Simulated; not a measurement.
# W: a two-dimensional strain map, part 2 of 3

Aim: for W, map the energy over biaxial and axial strain.

DFT PBE, scalar-relativistic, plane waves, PAW.

## 11. Point p = 0.030, q = 0.030

The COD cell was measured well above room temperature, so it is larger than a cold one.

input.yaml

```yaml
crystal:
  lattice:
    - [-1.645219, 1.645219, 1.645219]
    - [1.645219, -1.645219, 1.645219]
    - [1.645219, 1.645219, -1.645219]
  atoms:
    - { symbol: W, position: [0.0, 0.0, 0.0] }
basis:
  ecutwfc: 420
kpoints:
  mp_grid: { grid: [20, 20, 20] }
hamiltonian:
  xc: pbe
scf:
  occupations: { method: gaussian, width: 0.15 }
output:
  forces: true
  stress: true
  eigenvalues: true
```

Launch:

```bash
$ dft run input.yaml --threads 1 --pin off --max-ram 2560MiB --backend cpu --events-out ev --progress --plain --runs-dir out
```

Output, shortened:

```text
Warning: RAYON_NUM_THREADS=1 ignored (pool sized by the plan → 1); use --threads N
[...]
Pseudopotentials: kind: paw
Pseudopotential: W, paw, valence charge 14, recommended cutoff 420 eV (normal), W.paw
Functional definition: PBE
[...]
Crystal: 1 atoms, lattice volume = 17.813 Å³
Basis set: ecut = 420 eV, 369 PW (Γ), exchange–correlation on 40×40×40 points (8 copies of the dense FFT grid, shifted against one another)
[...]
Fermi energy:    19.814410 eV
[...]
--- Forces (eV/Å), atoms counted from 1 ---
  atom   1  W     -0.00000000     0.00000000     0.00000000
[...]
--- Stress (GPa, compression-positive) ---
      -24.375904       0.000000       0.000000
       -0.000000     -24.375904      -0.000000
       -0.000000       0.000000     -24.375904
  P = ⅓ Tr σ = -24.3759 GPa (-243.759 kbar)
--- Band table (eV; the first three rows and the last of 256) ---
  k-point 0: bands = ["-54.4879", "-18.2308", "-18.2308", "-18.2308", "10.8121", "18.7233", "18.7233", "18.7233", "21.7622", "21.7622", "34.0115"]
[...]
```

It took 3 s on 1 thread of Arm Neoverse V1, shared host; peak memory 0.32 GiB.

## 12. p = -0.030, q = -0.015

input.yaml, as its differences from that of step 11:

```diff
@@ -2,5 +2,5 @@
   lattice:
-    - [-1.645219, 1.645219, 1.645219]
-    - [1.645219, -1.645219, 1.645219]
-    - [1.645219, 1.645219, -1.645219]
+    - [-1.549381, 1.549381, 1.5733405]
+    - [1.549381, -1.549381, 1.5733405]
+    - [1.549381, 1.549381, -1.5733405]
   atoms:
```

Launch:

```bash
$ dft run input.yaml --threads 1 --pin off --max-ram 2560MiB --backend cpu --events-out ev --progress --plain --runs-dir out
```

Output, shortened:

```text
[...]
SCF converged after 6 iterations
Free energy (F): -10384.756682 eV
[...]
E sigma→0 (E₀):  -10384.754698 eV
Entropy (-TS):   -0.003968 eV (-3.968 meV/atom)
Fermi energy:    23.927797 eV
[...]
--- Forces (eV/Å), atoms counted from 1 ---
  atom   1  W     -0.00000000     0.00000000     0.00000000
[...]
--- Stress (GPa, compression-positive) ---
       24.929820       0.000000       0.000000
        0.000000      24.929820       0.000000
        0.000000       0.000000      18.969613
  P = ⅓ Tr σ = 22.9431 GPa (229.431 kbar)
--- Band table (eV; the first three rows and the last of 641) ---
  k-point 0: bands = ["-50.1780", "-13.7017", "-13.6953", "-13.6953", "13.9854", "22.4808", "22.4808", "22.6949", "26.0880", "26.3813", "38.2990"]
[...]
```

Wall time 6.7 s (1 thread of Arm Neoverse V1, shared host); peak memory 0.37 GiB.

## 13. Point p = -0.030, q = 0.015

input.yaml, as its differences from that of step 12:

```diff
@@ -2,5 +2,5 @@
   lattice:
-    - [-1.549381, 1.549381, 1.5733405]
-    - [1.549381, -1.549381, 1.5733405]
-    - [1.549381, 1.549381, -1.5733405]
+    - [-1.549381, 1.549381, 1.6212595]
+    - [1.549381, -1.549381, 1.6212595]
+    - [1.549381, 1.549381, -1.6212595]
   atoms:
```

Launch:

```bash
$ dft run input.yaml --threads 1 --pin off --max-ram 2560MiB --backend cpu --events-out ev --progress --plain --runs-dir out
```

Output, shortened:

```text
[...]
SCF converged after 6 iterations
Free energy (F): -10384.785411 eV
[...]
E sigma→0 (E₀):  -10384.783093 eV
Entropy (-TS):   -0.004636 eV (-4.636 meV/atom)
Fermi energy:    23.119736 eV
[...]
--- Forces (eV/Å), atoms counted from 1 ---
  atom   1  W     -0.00000000     0.00000000     0.00000000
[...]
--- Stress (GPa, compression-positive) ---
       17.098076       0.000000      -0.000000
        0.000000      17.098076       0.000000
       -0.000000      -0.000000       1.717513
  P = ⅓ Tr σ = 11.9712 GPa (119.712 kbar)
--- Band table (eV; the first three rows and the last of 641) ---
  k-point 0: bands = ["-50.9952", "-14.5769", "-14.5618", "-14.5618", "13.3590", "21.6415", "21.6415", "22.2372", "24.9521", "25.7583", "37.0910"]
[...]
```

Run time: 6.4 s. Hardware: 1 thread of Arm Neoverse V1, shared host; peak memory 0.38 GiB.

## 14. At p = -0.015, q = -0.030

input.yaml, as its differences from that of step 13:

```diff
@@ -2,5 +2,5 @@
   lattice:
-    - [-1.549381, 1.549381, 1.6212595]
-    - [1.549381, -1.549381, 1.6212595]
-    - [1.549381, 1.549381, -1.6212595]
+    - [-1.5733405, 1.5733405, 1.549381]
+    - [1.5733405, -1.5733405, 1.549381]
+    - [1.5733405, 1.5733405, -1.549381]
   atoms:
```

Launch:

```bash
$ dft run input.yaml --threads 1 --pin off --max-ram 2560MiB --backend cpu --events-out ev --progress --plain --runs-dir out
```

Output, shortened:

```text
[...]
SCF converged after 6 iterations
Free energy (F): -10384.785723 eV
[...]
E sigma→0 (E₀):  -10384.783772 eV
Entropy (-TS):   -0.003902 eV (-3.902 meV/atom)
Fermi energy:    23.517339 eV
[...]
--- Forces (eV/Å), atoms counted from 1 ---
  atom   1  W     -0.00000000     0.00000000     0.00000000
[...]
--- Stress (GPa, compression-positive) ---
       15.058695       0.000000      -0.000000
        0.000000      15.058695      -0.000000
        0.000000      -0.000000      21.039442
  P = ⅓ Tr σ = 17.0523 GPa (170.523 kbar)
--- Band table (eV; the first three rows and the last of 641) ---
  k-point 0: bands = ["-50.6013", "-14.1504", "-14.1504", "-14.1425", "13.6620", "22.0311", "22.2457", "22.2457", "25.6467", "25.9391", "37.9594"]
[...]
```

Run time: 6.7 s. Hardware: 1 thread of Arm Neoverse V1, shared host; peak memory 0.37 GiB.

## 15. Point p = -0.015, q = 0.000

input.yaml

```yaml
crystal:
  lattice:
    - [-1.5733405, 1.5733405, 1.5973]
    - [1.5733405, -1.5733405, 1.5973]
    - [1.5733405, 1.5733405, -1.5973]
  atoms:
    - { symbol: W, position: [0.0, 0.0, 0.0] }
basis:
  ecutwfc: 420
kpoints:
  mp_grid: { grid: [20, 20, 20] }
hamiltonian:
  xc: pbe
scf:
  occupations: { method: gaussian, width: 0.15 }
output:
  forces: true
  stress: true
  eigenvalues: true
  write_density: true
  write_potential: true
  elf: true
  volumetric_format: npy
```

Launch:

```bash
$ dft run input.yaml --threads 1 --pin off --max-ram 2560MiB --backend cpu --events-out ev --progress --plain --runs-dir out
```

Output, shortened:

```text
[...]
SCF converged after 6 iterations
Free energy (F): -10384.820109 eV
[...]
E sigma→0 (E₀):  -10384.818214 eV
Entropy (-TS):   -0.003789 eV (-3.789 meV/atom)
Fermi energy:    22.720852 eV
[...]
--- Forces (eV/Å), atoms counted from 1 ---
  atom   1  W     -0.00000000    -0.00000000     0.00000000
[...]
--- Stress (GPa, compression-positive) ---
        8.117059       0.000000       0.000000
        0.000000       8.117059      -0.000000
        0.000000       0.000000       2.780151
  P = ⅓ Tr σ = 6.3381 GPa (63.381 kbar)
--- Band table (eV; the first three rows and the last of 641) ---
  k-point 0: bands = ["-51.4275", "-15.0278", "-15.0211", "-15.0211", "13.0380", "21.3712", "21.3712", "21.5704", "24.7974", "25.0661", "37.0071"]
[...]
```

It took 8.9 s on 1 thread of Arm Neoverse V1, shared host; peak memory 0.38 GiB.

Axes a, b and c in the maps are those of this run's conventional cell (a, b, c = 3.147, 3.147, 3.195 Å).

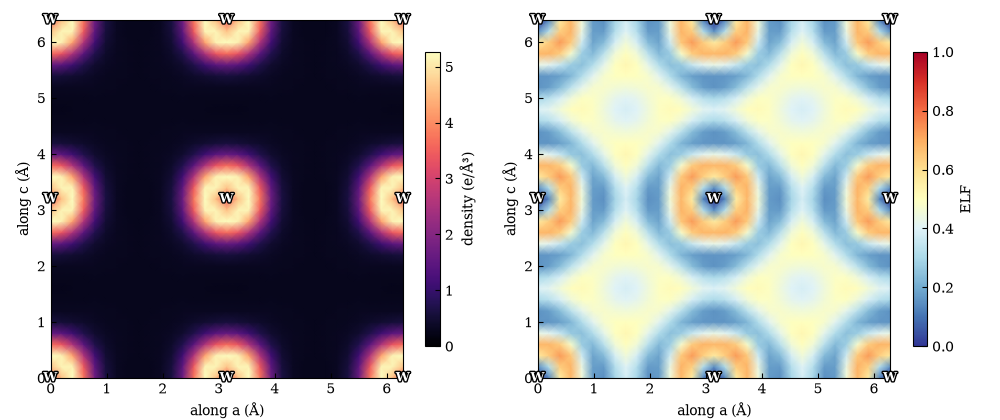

Density (left) and ELF (right) in a lattice plane of the grid's cell (edges 3.15 and 3.19 Å, at 0.000 of the third edge), which holds W. Only atoms in the plane are labelled. Both are smooth fields of the valence electrons: close to the nuclei they are not physical.

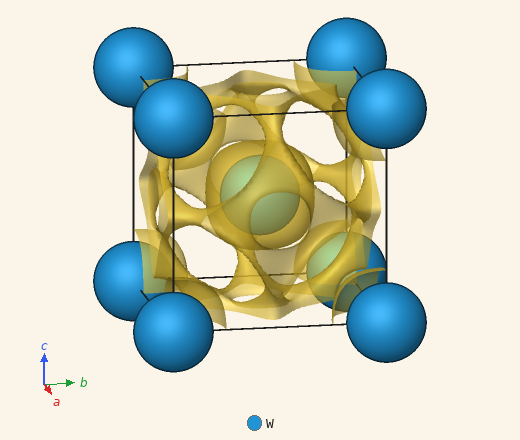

Surface of ELF = 0.46, drawn in one cell.

Outside the cores ELF peaks at 0.52 between the atoms, 1.8 Å from W.

## 16. Point p = -0.015, q = 0.030

input.yaml

```yaml
crystal:
  lattice:
    - [-1.5733405, 1.5733405, 1.645219]
    - [1.5733405, -1.5733405, 1.645219]
    - [1.5733405, 1.5733405, -1.645219]
  atoms:
    - { symbol: W, position: [0.0, 0.0, 0.0] }
basis:
  ecutwfc: 420
kpoints:
  mp_grid: { grid: [20, 20, 20] }
hamiltonian:
  xc: pbe
scf:
  occupations: { method: gaussian, width: 0.15 }
output:
  forces: true
  stress: true
  eigenvalues: true
```

Launch:

```bash
$ dft run input.yaml --threads 1 --pin off --max-ram 2560MiB --backend cpu --events-out ev --progress --plain --runs-dir out
```

Output, shortened:

```text
[...]
SCF converged after 6 iterations
Free energy (F): -10384.805928 eV
[...]
E sigma→0 (E₀):  -10384.803529 eV
Entropy (-TS):   -0.004798 eV (-4.798 meV/atom)
Fermi energy:    21.956848 eV
[...]
--- Forces (eV/Å), atoms counted from 1 ---
  atom   1  W      0.00000000     0.00000000    -0.00000000
[...]
--- Stress (GPa, compression-positive) ---
        1.975205       0.000000       0.000000
        0.000000       1.975205      -0.000000
       -0.000000       0.000000     -11.735734
  P = ⅓ Tr σ = -2.5951 GPa (-25.951 kbar)
--- Band table (eV; the first three rows and the last of 641) ---
  k-point 0: bands = ["-52.2087", "-15.8583", "-15.8428", "-15.8428", "12.4544", "20.5750", "20.5750", "21.1290", "23.7253", "24.4652", "35.8545"]
[...]
```

It took 6.6 s on 1 thread of Arm Neoverse V1, shared host; peak memory 0.38 GiB.

## 17. At p = 0.000, q = -0.015

input.yaml, as its differences from that of step 16:

```diff
@@ -2,5 +2,5 @@
   lattice:
-    - [-1.5733405, 1.5733405, 1.645219]
-    - [1.5733405, -1.5733405, 1.645219]
-    - [1.5733405, 1.5733405, -1.645219]
+    - [-1.5973, 1.5973, 1.5733405]
+    - [1.5973, -1.5973, 1.5733405]
+    - [1.5973, 1.5973, -1.5733405]
   atoms:
```

Launch:

```bash
$ dft run input.yaml --threads 1 --pin off --max-ram 2560MiB --backend cpu --events-out ev --progress --plain --runs-dir out
```

Output, shortened:

```text
[...]
SCF converged after 6 iterations
Free energy (F): -10384.825897 eV
[...]
E sigma→0 (E₀):  -10384.823992 eV
Entropy (-TS):   -0.003809 eV (-3.809 meV/atom)
Fermi energy:    22.335587 eV
[...]
--- Forces (eV/Å), atoms counted from 1 ---
  atom   1  W     -0.00000000    -0.00000000     0.00000000
[...]
--- Stress (GPa, compression-positive) ---
       -0.268416       0.000000       0.000000
        0.000000      -0.268416      -0.000000
        0.000000      -0.000000       5.020513
  P = ⅓ Tr σ = 1.4946 GPa (14.946 kbar)
--- Band table (eV; the first three rows and the last of 641) ---
  k-point 0: bands = ["-51.8310", "-15.4520", "-15.4520", "-15.4441", "12.7369", "20.9457", "21.1452", "21.1452", "24.3781", "24.6461", "36.6832"]
[...]
```

Wall time 6.6 s (1 thread of Arm Neoverse V1, shared host); peak memory 0.38 GiB.

## 18. At p = 0.000, q = 0.015

input.yaml, as its differences from that of step 17:

```diff
@@ -2,5 +2,5 @@
   lattice:
-    - [-1.5973, 1.5973, 1.5733405]
-    - [1.5973, -1.5973, 1.5733405]
-    - [1.5973, 1.5973, -1.5733405]
+    - [-1.5973, 1.5973, 1.6212595]
+    - [1.5973, -1.5973, 1.6212595]
+    - [1.5973, 1.5973, -1.6212595]
   atoms:
```

Launch:

```bash
$ dft run input.yaml --threads 1 --pin off --max-ram 2560MiB --backend cpu --events-out ev --progress --plain --runs-dir out
```

Output, shortened:

```text
[...]
SCF converged after 6 iterations
Free energy (F): -10384.816857 eV
[...]
E sigma→0 (E₀):  -10384.814879 eV
Entropy (-TS):   -0.003956 eV (-3.956 meV/atom)
Fermi energy:    21.584915 eV
[...]
--- Forces (eV/Å), atoms counted from 1 ---
  atom   1  W     -0.00000000     0.00000000     0.00000000
[...]
--- Stress (GPa, compression-positive) ---
       -5.696829       0.000000       0.000000
        0.000000      -5.696829       0.000000
        0.000000       0.000000     -10.391503
  P = ⅓ Tr σ = -7.2617 GPa (-72.617 kbar)
--- Band table (eV; the first three rows and the last of 641) ---
  k-point 0: bands = ["-52.6191", "-16.2830", "-16.2763", "-16.2763", "12.1555", "20.3171", "20.3171", "20.5023", "23.5702", "23.8169", "35.7752"]
[...]
```

Run time: 6.8 s. Hardware: 1 thread of Arm Neoverse V1, shared host; peak memory 0.38 GiB.

## 19. p = 0.015, q = -0.030

input.yaml

```yaml
crystal:
  lattice:
    - [-1.6212595, 1.6212595, 1.549381]
    - [1.6212595, -1.6212595, 1.549381]
    - [1.6212595, 1.6212595, -1.549381]
  atoms:
    - { symbol: W, position: [0.0, 0.0, 0.0] }
basis:
  ecutwfc: 420
kpoints:
  mp_grid: { grid: [20, 20, 20] }
hamiltonian:
  xc: pbe
scf:
  occupations: { method: gaussian, width: 0.15 }
output:
  forces: true
  stress: true
  eigenvalues: true
  write_density: true
  write_potential: true
  elf: true
  volumetric_format: npy
```

Launch:

```bash
$ dft run input.yaml --threads 1 --pin off --max-ram 2560MiB --backend cpu --events-out ev --progress --plain --runs-dir out
```

Output, shortened:

```text
[...]
SCF converged after 6 iterations
Free energy (F): -10384.804144 eV
[...]
E sigma→0 (E₀):  -10384.801820 eV
Entropy (-TS):   -0.004647 eV (-4.647 meV/atom)
Fermi energy:    21.954553 eV
[...]
--- Forces (eV/Å), atoms counted from 1 ---
  atom   1  W      0.00000000     0.00000000     0.00000000
[...]
--- Stress (GPa, compression-positive) ---
       -7.519565      -0.000000      -0.000000
       -0.000000      -7.519565       0.000000
        0.000000       0.000000       7.530527
  P = ⅓ Tr σ = -2.5029 GPa (-25.029 kbar)
--- Band table (eV; the first three rows and the last of 641) ---
  k-point 0: bands = ["-52.2100", "-15.8576", "-15.8576", "-15.8316", "12.4548", "20.3604", "20.9596", "20.9596", "23.6949", "24.4961", "36.1122"]
[...]
```

Run time: 9 s. Hardware: 1 thread of Arm Neoverse V1, shared host; peak memory 0.39 GiB.

Axes a, b and c in the maps are those of this run's conventional cell (a, b, c = 3.243, 3.243, 3.099 Å).

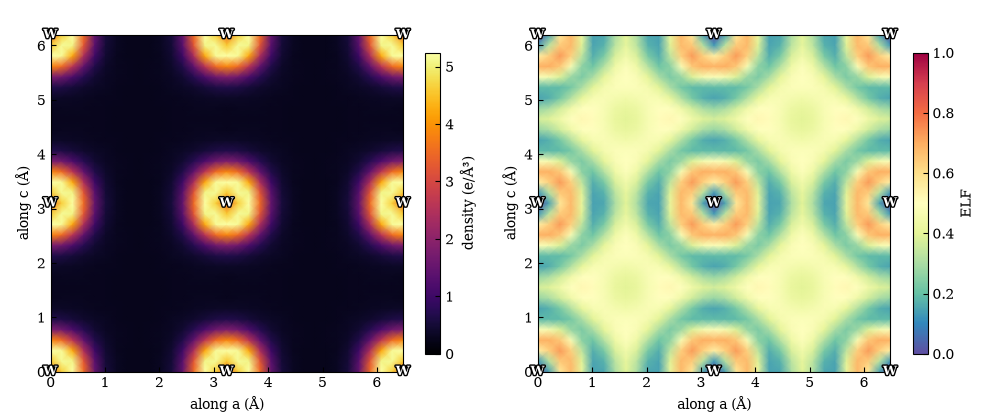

Density (left) and ELF (right) in a lattice plane of the grid's cell (edges 3.24 and 3.10 Å, at 0.000 of the third edge), which holds W. Only atoms in the plane are labelled. Both are smooth fields of the valence electrons: close to the nuclei they are not physical.

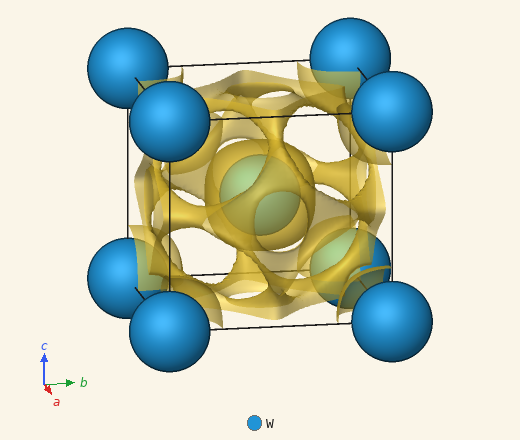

Surface of ELF = 0.46, drawn in one cell.

Maxima of ELF outside the ion cores: 0.52 between the atoms, 1.7 Å from W.

[end of part 2 of 3]
